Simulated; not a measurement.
**VO: exchange against strain, a fit and a prediction**

How does one exchange coupling of VO follow strain? One row of the series is withheld as a test of the fit.

Method: PBEsol with U = 3.2 eV on V d; plane-wave spin-polarised DFT, collinear, PAW, exchange couplings from one run's states; PAW set soft_1.

In doubt: warnings of the run leave room for a lower electronic state (in some of the runs), so energies may not be the lowest and differences between runs may mislead.

### Step 1. The starting structure

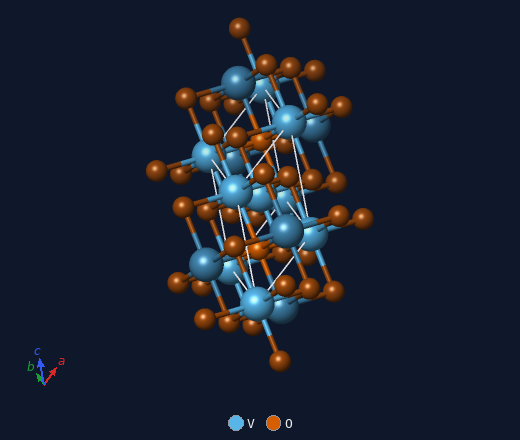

Start, viewed slightly off an axis; vanadium blue, oxygen orange. Some periodic images of atoms are drawn too.

### Step 2. The reference run

Input file input.yaml:

```yaml
crystal:
  lattice:
    - [1.5985415474, 0.9229183927, 4.7872648689]
    - [-1.5985415474, 0.9229183927, 4.7872648689]
    - [0.0, -1.8458367853, 4.7872648689]
  atoms:
    - { symbol: V, position: [0.5, 0.5, 0.5], spin: 2.2 }
    - { symbol: V, position: [0.0, 0.0, 0.0], spin: -2.2 }
    - { symbol: O, position: [0.25000333, 0.25000333, 0.25000333] }
    - { symbol: O, position: [0.74999667, 0.74999667, 0.74999667] }
magnetization:
  spin_polarized: true
kpoints:
  mp_grid: { grid: [10, 10, 10] }
  band_path:
    path:
      - [0.0, 0.0, 0.0]
      - [0.5, 0.5, 0.5]
      - [0.8085556653, 0.1914443347, 0.5]
      - [0.5, -0.1914443347, 0.1914443347]
      - [0.5, 0.0, 0.0]
      - [0.0, 0.0, 0.0]
      - [0.3457221673, -0.3457221673, 0.0]
    npoints: 11
hamiltonian:
  xc: pbesol
  hubbard:
    sites: [{ species: V, l: d, u_eff: 3.2, starting_ns: occupation_matrices }]
    projectors: ortho-atomic
  pseudopotentials: { kind: paw, paw: { folder: soft_1 }, xc_functional: pbe }
scf:
  occupations: { method: fermi_dirac, width: 0.05 }
  lower_state_search: "off"
output:
  write_bands: true
  eigenstates:
    nscf_kmesh: { grid: [10, 10, 10] }
    top_band: c38
    exchange_couplings: { magnetic: [{ species: V }] }
checkpoint:
  read: ground.run
```

Started as:

```sh
$ dft run input.yaml --threads 4 --pin off --max-ram 8192MiB --backend cpu --events-out ev --progress --plain --runs-dir out
```

Numbers of over 12 decimals in the logs are rounded to 6 here.

The program printed:

```text
[...]
k-point 1 ↑: bands = [... 15 lower, 10.5805, 12.2396, 12.3425, 12.8905, 15.8355, 16.3535, 16.6530, 17.7491, ... 3 higher]
  k-point 2 ↑: bands = [... 15 lower, 10.0971, 12.2657, 12.6807, 13.0652, 16.3837, 16.5909, 17.2190, 17.7629, ... 3 higher]
  k-point 115 ↓: bands = [... 15 lower, 9.4655, 12.3477, 12.3477, 12.5137, 16.9215, 17.1569, 17.1569, 17.7871, ... 3 higher]
Occupation matrices written to <dir>
[key lines of the parts left out:]
SCF converged after 12 iterations
Magnetization: 0.0000 μB (19.0000 up, 19.0000 down)
Free energy (F): -6890.804762 eV
Fermi energy:    14.507929 eV
```

Elapsed: 5.9 min, on 4 threads of Arm Neoverse V1, shared host; peak memory 1.3 GiB; 23 min of CPU time.

The state is antiferromagnetic, the couplings are taken by the formula for constrained moments, and E = −Σ J_ij e_i·e_j over ordered pairs of unit vectors. The series follows the V–V pairs at 3.02 Å that are the strongest in this run. The other runs scale the cell and the atoms with it by 1 + ε, without relaxing, and converge the same order anew.

### Step 3. The series

| strain ε (%) | J (meV) | mean-field temperature (K) | largest moment (μB) | cheapest rotation on the mesh | gap |
| --- | --- | --- | --- | --- | --- |
| -4 | -26.18 | 863 | 2.13 | not negative | open |
| -2 | ? | ? | ? | ? | ? |
| 0 | -18.91 | 656 | 2.24 | not negative | open |
| +2 | -15.89 | 563 | 2.29 | not negative | open |
| +4 | -13.38 | 483 | 2.34 | not negative | open |

The cheapest rotation is the lowest energy of a small turn of the moments; a negative one marks a state that is not the lowest by its couplings. Wanted: J at strain ε = -2 %.

### Step 4. The fit

J is a net of several terms, and no law is assured; as a first guess try a power of the distance, |J| ∝ d^(−n), a straight line of ln|J| against ln(1 + ε): ln|J| = a + b ln(1 + ε), with n = −b.

| x = ln(1 + ε) | y = ln\|J\| | x − x̄ | y − ȳ | fit |
| --- | --- | --- | --- | --- |
| -0.04082 | 3.265 | -0.0454 | 0.374 | 3.271 |
| 0 | 2.940 | -0.00455 | 0.0487 | 2.929 |
| 0.01980 | 2.766 | 0.0153 | -0.125 | 2.763 |
| 0.03922 | 2.594 | 0.0347 | -0.297 | 2.601 |

With x̄ = 0.004550 and ȳ = 2.891, least squares gives b = Σ(x − x̄)(y − ȳ)/Σ(x − x̄)² = -8.369 and a = ȳ − b x̄ = 2.929. At x = -0.02020 the line gives y = 3.098, so J = -22.2 meV.

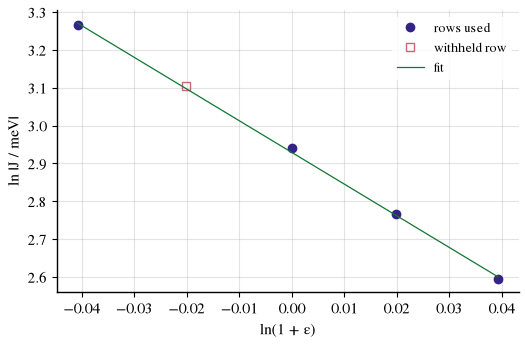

The straight-line fit, with the withheld run beside it.

### Step 5. What came out

```yaml
j_predicted_by_the_fit: -22.2 meV
j_of_the_withheld_run: -22.3 meV
mean_field_temperature_of_the_withheld_run: 754 K
largest_moment_of_the_withheld_run: 2.19 μB
its_cheapest_rotation_and_gap: not negative, open
```

**Reading.** The fit predicts -22.2 meV, and the withheld run gave -22.3 meV: a miss of under 1 %. The line holds the rows used within 2 % of J. The mean exponent is n = 8.4; between neighbouring rows it runs from 8.0 to 8.9.

Caveats: Computed site moments are counted inside spheres whose size follows the cell. Atoms were strained with the cell and not relaxed. Temperatures are mean-field values for classical spins, which lie above the model's own transition. Against total energies, these couplings put the other orders at 36 meV («antiferro q=(0,1/2,1/2) +−+−», self-consistent 53), 94 meV («antiferro q=(0,1/2,1/2) +−−+», self-consistent 101), 132 meV («antiferro q=(1/2,1/2,1/2) +−+−», self-consistent 137) and 250 meV («ferro ++», self-consistent 292) a magnetic atom above «antiferro +−» (free energies at a smearing of 0.05 eV; pairs out to 9.8 Å, the last 1 Å of which moves the sums by up to 0.52 meV; q in fractions of the reciprocal vectors of the smallest cell). The cell is a computed entry of a database, at its computed volume; whether it is the phase that this substance takes at low temperature was not checked, so the results belong to this structure alone. The program's own search for lower states was off in the run that this rests on.

[Logs and program files are shortened in this print: banners, set-up blocks, solver, clock and traceback lines can be left out without a mark of their own.]

[Logs are printed without paths, hosts, clocks, repeated set-up lines and the standing remarks that a program may print on its own settings, such as how far it seeks lower states.]

[Hosts, paths, dates, database ids (printed as entryN), source tags and the programs' standing remarks are cut or masked in the printed files.]

[Where a cell is said to come from a database of computed structures, the database is the Materials Project.]
